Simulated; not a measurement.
## Sb2S3 (Stibnite): G0W0 under other settings

Aim: change settings of a G0W0 run on Sb2S3 (Stibnite) and see what moves.

Program: an electronic-structure code. Level of theory: G0W0 on PBE, plane waves, PAW. Results are calculated unless marked as measured.

## Step 1: The starting structure

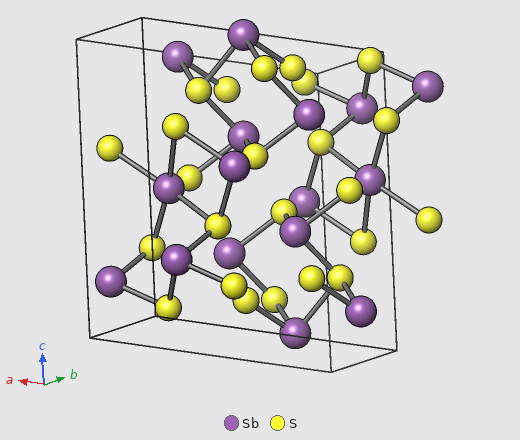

The cell as given, from a free direction (antimony purple, sulfur yellow). 1×2×1 cells are drawn.

The cell and positions come from the Crystallography Open Database and are kept as given unless a step says otherwise. Spin-orbit coupling is left out unless a step names it. The default PAW set here is soft_2. Its files were made with PBE.

## Step 2: The base run: 2×4×2 mesh, 676 empty bands, screening to 72 eV

G0W0 replaces the xc potential by the self-energy, built once from these orbitals. Only a window of levels is corrected, while the sums run over the empty bands that the input names.

File input.yaml:

```yaml
crystal:
  lattice:
    - [11.311, 0.0, 0.0]
    - [0.0, 3.8389, 0.0]
    - [0.0, 0.0, 11.223]
  atoms:
    - { symbol: Sb, position: [0.47061, 0.25, 0.32595] }
    - { symbol: Sb, position: [0.02939, 0.75, 0.82595] }
    - { symbol: Sb, position: [0.97061, 0.25, 0.17405] }
    - { symbol: Sb, position: [0.52939, 0.75, 0.67405] }
    - { symbol: Sb, position: [0.35059, 0.75, 0.03602] }
    - { symbol: Sb, position: [0.14941, 0.25, 0.53602] }
    - { symbol: Sb, position: [0.85059, 0.75, 0.46398] }
    - { symbol: Sb, position: [0.64941, 0.25, 0.96398] }
    - { symbol: S, position: [0.29214, 0.25, 0.19181] }
    - { symbol: S, position: [0.20786, 0.75, 0.69181] }
    - { symbol: S, position: [0.79214, 0.25, 0.30819] }
    - { symbol: S, position: [0.70786, 0.75, 0.80819] }
    - { symbol: S, position: [0.5498, 0.75, 0.123] }
    - { symbol: S, position: [0.9502, 0.25, 0.623] }
    - { symbol: S, position: [0.0498, 0.75, 0.377] }
    - { symbol: S, position: [0.4502, 0.25, 0.877] }
    - { symbol: S, position: [0.3751, 0.75, 0.4389] }
    - { symbol: S, position: [0.1249, 0.25, 0.9389] }
    - { symbol: S, position: [0.8751, 0.75, 0.0611] }
    - { symbol: S, position: [0.6249, 0.25, 0.5611] }
kpoints:
  mp_grid: { grid: [2, 4, 2] }
hamiltonian:
  xc: pbe
scf:
  occupations: { method: fixed }
gw:
  n_empty_bands: 676
  ecut_chi: 72
  qp_bands: [v2, c2]
  qp_kpoints: band_edges
  screening: { model: contour_deformation }
```

Command:

```sh
$ dft run input.yaml --threads 32 --pin off --max-ram 129024MiB --backend cuda --events-out ev --progress --plain --runs-dir out --devices 1 --max-vram 157GiB  # rebuilt from the run's record
```

Numbers of over 12 decimals in the logs are rounded to 6 here.

Output:

```text
GPUs: using 1 of 1 available (devices: 1).
Engine: dft, aarch64-unknown-linux-gnu
Pseudopotentials: kind: paw
Pseudopotential: Sb, paw, valence charge 15, recommended cutoff 420 eV (normal), Sb.paw
Pseudopotential: S, paw, valence charge 6, recommended cutoff 420 eV (normal), S.paw
Functional definition: PBE
  parameter kappa = 0.804
  parameter beta = 0.066725
  exchange = pbe_x(kappa = kappa, mu = beta*pi^2/3)
  correlation = pbe_c(beta = beta)
device memory: the entry about to start is reckoned to put 14.4 GiB on a device that reports 182.5 GiB free (of which the cap on the GPU budget leaves the run 157.0 GiB)
GPU FFT provider: cuFFT
GPU libraries: cuBLAS 13.8.1, cuFFT 12.4.0, cuSOLVER 12.3.2
GPU matrix products: emulated (plane waves: as basis.precision tells), large ones in fixed point in workspaces of 1.00 GiB
Crystal: 20 atoms, lattice volume = 487.323 Å³
Basis set: ecut = 420 eV, 9525 PW (Γ)
Bands: 116, of which v1, the nominal top of the filled ones, is band 96 counted from 1 (95 counted from 0)
Symmetry: 8 space group operations
Space group: Pnma (ITA 62), of the structure as read, at distance tolerance 7.9e-5 Å
k-points: 12 of 16
Non-local potential: Sb, projectors of the file, l = 0: 2, l = 1: 2, l = 2: 2, l = 3: 2
Non-local potential: S, projectors of the file, l = 0: 2, l = 1: 2, l = 2: 2
PAW form: soft (Blöchl's): semilocal exchange-correlation on the pseudo side does not see the compensation charge
PAW one-centre angular grid: Sb, 590 points (default); XC on 64 Gauss nodes
PAW one-centre angular grid: S, 110 points (default); XC on 64 Gauss nodes
Initial density: superposition of atomic densities (neutral atoms: chi_scale 0, normalization atom), corrected by the library's trained network
Initial wavefunctions: pseudopotential atomic-orbital guess
GPU buffer pool allocated for 172800 grid points (all kernels)
GPU transforms: local potential and band sums: pruned to the plane-wave sphere, on 75×25×75
Functional: x = pbe(κ = 0.804, μ = 0.219515), c = pbe(β = 0.066725)
SCF iter   1: F=—  HF=-62705.722571 eV  |F-HF|=—  |Δ(HF+E_count)|=         —  Δρ=1.50e-3  dr2=1.30e-2  ethr=1.77e-3  ⟨swp⟩=5.0  Hψ=4650  notcnv=0  defer=200
preconditioner: auto → Resta (q_TF=auto, 2.336 Å⁻¹)  ε∞=5.3  [insulator: Δε(μ)=1.312 eV  Ē_g=8.602 eV  n_scr=110 (ndim 8)  ℏωp=17.8 eV  f_vac=0.022  ε∞_Penn≈5.3]
SCF iter   2: F=—  HF=-62705.718506 eV  |F-HF|=—  |Δ(HF+E_count)|=   4.06e-3  Δρ=7.87e-4  dr2=2.61e-3  ethr=6.76e-6  ⟨swp⟩=2.8  Hψ=2804  notcnv=0  defer=213
SCF iter   3: F=—  HF=-62705.720293 eV  |F-HF|=—  |Δ(HF+E_count)|=   1.79e-3  Δρ=2.61e-4  dr2=2.92e-4  ethr=1.36e-6  ⟨swp⟩=3.0  Hψ=2406  notcnv=0  defer=212
[...]
SCF 1 converged in 7 iterations: F = -62705.720585 eV  dr2 = 5.23e-8
[...]
device memory: the entry about to start is reckoned to put 17.0 GiB (of the 18.0 GiB reckoned in all, the device holds 1.0 GiB already) on a device that reports 181.5 GiB free (of which the cap on the GPU budget leaves the run 156.0 GiB)
NSCF: frozen V_eff on 12 k-points
[...]
device memory: the entry about to start is reckoned to put 27.9 GiB on a device that reports 182.5 GiB free (of which the cap on the GPU budget leaves the run 157.0 GiB)
NSCF: frozen V_eff on 12 k-points
G₀W₀ screening: q 1/12
[... further progress lines ...]
SCF converged after 7 iterations
Free energy (F): -62705.720585 eV
Harris-Foulkes:  -62705.720585 eV  (|F-HF|=2.90e-8)
Internal energy: -62705.720585 eV  (E = F + TS)
E sigma→0 (E₀):  -62705.720585 eV
Fermi energy:    7.230893 eV
--- Per-component energies (eV) ---
  E_band       = -1543.620414
  E_kinetic    = 2928.903296
  E_local      = -15922.608969  (includes V_loc(G=0)·N_el)
  E_nonlocal   = 3237.517684
  E_hartree    = 7012.957515
  E_xc         = -2272.326332
  E_vxc        = -1817.408152  (∫ρ·V_xc dr)
  E_paw        = -43796.227690  (= ΣΔE_a)
  E_vpaw       = -3995.950969  (= ΣTr[D̂ρ^β])
  E_aug_tail   = 0.000008  (compensation charges beyond the density's cutoff)
  E_ewald      = -13893.936097
  E_smearing   = -0.000000  (= −TS)
  E_closure    = 0.000000  (closes the sum)
  Σ components = -62705.720585   (vs F -62705.720585, Δ=0.00e0)
--- Band table (eV; the first three rows and the last of 12) ---
[... rows of the band table ...]
--- G₀W₀: contour deformation, 6 samples at zero and on the imaginary axis and 1 off it, 16 q-points, 676 empty bands' worth ---
  eigenvalues of the whole cell's RPA ε∞ on this k-mesh (on a slab, of 1 + 4πα/V) = 8.7266, 13.0973, 13.3976; static W/v taken at q = 0 is 0.082122
  gw.qp_kpoints: band_edges: 12 of 12 stored k-points solved, in 1 pass; an edge of the gap read off the rows below is read off those points alone
    ik  band        ε_KS         Σx   Σc(E_QP)       V_xc       Z   E_QP_lin       E_QP  E_QP is
     0    95      7.0325   -16.3594     1.2956   -14.9782  0.7460     6.9468     6.9470  root
     0    96      7.2309   -16.7316     1.0399   -15.6880  0.7501     7.2272     7.2272  root
     0    97      8.6399    -9.1339    -3.2121   -12.5720  0.7756     8.8666     8.8659  root
     0    98      8.7838    -9.9640    -3.4629   -13.7968  0.7703     9.1558     9.1536  root
     1    95      7.1393   -17.1462     1.5206   -15.5489  0.7432     7.0626     7.0627  root
     1    96      7.1393   -17.1462     1.5206   -15.5489  0.7432     7.0626     7.0627  root
     1    97      8.5410    -9.5556    -3.2793   -13.1294  0.7714     8.8367     8.8355  root
     1    98      8.5410    -9.5556    -3.2793   -13.1294  0.7714     8.8367     8.8355  root
[...]
11    95      6.4278   -16.9929     1.9843   -14.8463  0.7343     6.2649     6.2654  root
    11    96      6.4278   -16.9929     1.9843   -14.8463  0.7343     6.2649     6.2654  root
    11    97      9.3136    -9.2608    -3.4536   -13.0219  0.7676     9.6225     9.6210  root
    11    98      9.3136    -9.2608    -3.4536   -13.0219  0.7676     9.6225     9.6210  root
```

Elapsed: 27 s, on 1 × NVIDIA GB200 with 32 threads of Arm Neoverse V2, shared host; peak memory 4.1 GiB; 79 s of CPU time.

Numbers from this step:

```
bands summed                                 : 772
RPA ε∞ on this mesh (eigenvalues)            : 8.727, 13.10, 13.40
plane waves in the screening matrix          : 693
q-points in the mesh                         : 16
G0W0 gap on the mesh                         : 1.608 eV
k of the valence top                         : 0, 0, 0
k of the conduction bottom                   : 0, 0, -0.5
starting gap on the mesh                     : 1.310 eV
Z at the valence top                         : 0.7501
Z at the conduction bottom                   : 0.7714
least direct G0W0 gap on the computed points : 1.639 eV
```

The gap on the mesh goes from 1.31 eV to 1.61 eV, a correction of +0.30 eV. Between the two edge states, bare exchange in place of the xc potential would open the gap by 4.62 eV, and correlation takes back 4.32 eV.

## Step 3: Variant: static remainder

This step: G0W0 on PBE, plane waves, norm-conserving pseudopotentials.

Edit input.yaml of step 2 so:

```diff
@@ -30,2 +30,3 @@
   xc: pbe
+  pseudopotentials: { kind: nc }
 scf:
@@ -33,4 +34,4 @@
 gw:
-  n_empty_bands: 676
-  ecut_chi: 72
+  n_empty_bands: 514
+  ecut_chi: 100
   qp_bands: [v2, c2]
@@ -38 +39,2 @@
   screening: { model: contour_deformation }
+  static_remainder: true
```

Output:

```text
Warning: gw takes pair_densities: pseudo, which can misplace gaps by tens of per cent, since gw.static_remainder lacks the terms of the atoms
GPUs: using 1 of 1 available (devices: 1).
[...]
GPU FFT provider: cuFFT
GPU libraries: cuBLAS 13.8.1, cuFFT 12.4.0, cuSOLVER 12.3.2
[...]
Crystal: 20 atoms, lattice volume = 487.323 Å³
Basis set: ecut = 1088.45545 eV, 39765 PW (Γ)
Bands: 116, of which v1, the nominal top of the filled ones, is band 96 counted from 1 (95 counted from 0)
[... 1 set-up line as in the run before ...]
[...]
k-points: 12 of 16
[...]
GPU buffer pool allocated for 703125 grid points (all kernels)
[...]
SCF iter   1: F=—  HF=-23394.319186 eV  |F-HF|=—  |Δ(HF+E_count)|=         —  Δρ=2.97e-2  dr2=4.85e0  ethr=3.10e-3  ⟨swp⟩=5.6  Hψ=4777  notcnv=0  defer=186
[...]
SCF iter  10: F=-23393.262592 eV  HF=-23393.262592 eV  |F-HF|=1.79e-9  |Δ(HF+E_count)|=   2.93e-7  Δρ=1.68e-6  dr2=1.87e-8  ethr=5.21e-11  ⟨swp⟩=13.7  Hψ=7226  notcnv=0
SCF 1 converged in 10 iterations: F = -23393.262592 eV  dr2 = 1.87e-8
[...]
NSCF: frozen V_eff on 12 k-points
[...]
G₀W₀ screening: q 1/12
[... further progress lines ...]
SCF converged after 10 iterations
Free energy (F): -23393.262592 eV
[...]
Internal energy: -23393.262592 eV  (E = F + TS)
E sigma→0 (E₀):  -23393.262592 eV
Fermi energy:    7.456002 eV
[...]
--- Band table (eV; the first three rows and the last of 12) ---
[... rows of the band table ...]
[...]
static-remainder magnitude (band-truncation diagnostic): 0.7900 eV
  bands read: the sum over 610 bands ends inside a degenerate multiplet in 2 slots, whose members it reads at an even weight; the widest, k=10: bands 609 to 612 (counted from 1) at 2/4 each
[...]
0    95      7.2586   -14.4349     1.0814   -12.7476  0.7429     6.6457     6.6527  root
     0    96      7.4560   -14.6198     0.7836   -13.2380  0.7467     6.8522     6.8578  root
     0    97      8.8589    -7.8311    -3.1525   -10.7413  0.7740     8.6172     8.6166  root
     0    98      9.0019    -8.3614    -3.4349   -11.6134  0.7685     8.8195     8.8190  root
     1    95      7.3659   -15.0627     1.2723   -13.1651  0.7398     6.7333     6.7406  root
     1    96      7.3659   -15.0627     1.2723   -13.1651  0.7398     6.7333     6.7406  root
     1    97      8.7613    -8.1876    -3.2323   -11.2084  0.7697     8.5503     8.5497  root
     1    98      8.7613    -8.1876    -3.2323   -11.2084  0.7697     8.5503     8.5497  root
[...]
11    95      6.6546   -15.0945     1.7619   -12.7190  0.7313     6.0316     6.0411  root
    11    96      6.6546   -15.0945     1.7619   -12.7190  0.7313     6.0316     6.0411  root
    11    97      9.5327    -7.8071    -3.4960   -11.1464  0.7658     9.3763     9.3759  root
    11    98      9.5327    -7.8071    -3.4960   -11.1464  0.7658     9.3763     9.3759  root
```

It took 26 s on 1 × NVIDIA GB200 with 32 threads; peak memory 10 GiB.

Against the base:

| setting | base | variant |
| --- | --- | --- |
| files | default PAW | norm-conserving |
| empty bands | 676 | 514 |
| screening cutoff (eV) | 72 | 100 |
| static remainder | - | true |

| quantity | variant | base |
| --- | --- | --- |
| starting gap on the mesh | 1.305 | 1.310 |
| G0W0 gap on the mesh | 1.692 | 1.608 |
| least direct G0W0 gap on the computed points | 1.759 | 1.639 |
| Z at the valence top | 0.747 | 0.750 |
| Z at the conduction bottom | 0.770 | 0.771 |

## Step 4: What came out

| Item | Value |
| --- | --- |
| base | 1.61 eV, 27 s |
| static remainder | 1.69 eV, 26 s |

What this shows: Static remainder: the gap moves by +0.08 eV (the plane-wave cutoff goes from 420 to 1088.46 eV); such settings are too crude to quote. The variant differs from the base in files, empty bands, screening cutoff and static remainder together, so the change can't be laid to one of them. This option needs pseudo pair densities, which the log warns can misplace gaps. All runs here use a coarse mesh and modest cutoffs; they test settings and are not final values. The 2×4×2 mesh is coarse for this cell (its supercell is 15 Å along the shortest edge). The RPA ε∞ on it, from the PBE start, is 8.73, 13.10 and 13.40; such meshes misread the long-range screening, most where the gap is narrow. The many-body steps are scalar-relativistic: spin-orbit coupling is not in them.

[Paths, hosts, dates, memory and timing lines, banners, echoed tables and standing remarks are left out of the program output.]

[Logs are printed without paths, hosts, clocks, repeated set-up lines and the standing remarks that a program may print on its own settings, such as how far it seeks lower states.]

[Runs of the session that timed out or met a known fault of the program may be left out.]

[Cells called generated may have been cut or substituted from an entry of the Crystallography Open Database or the Materials Project.]

[Hosts, paths, dates, database ids (printed as entryN), source tags and the programs' standing remarks are cut or masked in the printed files.]
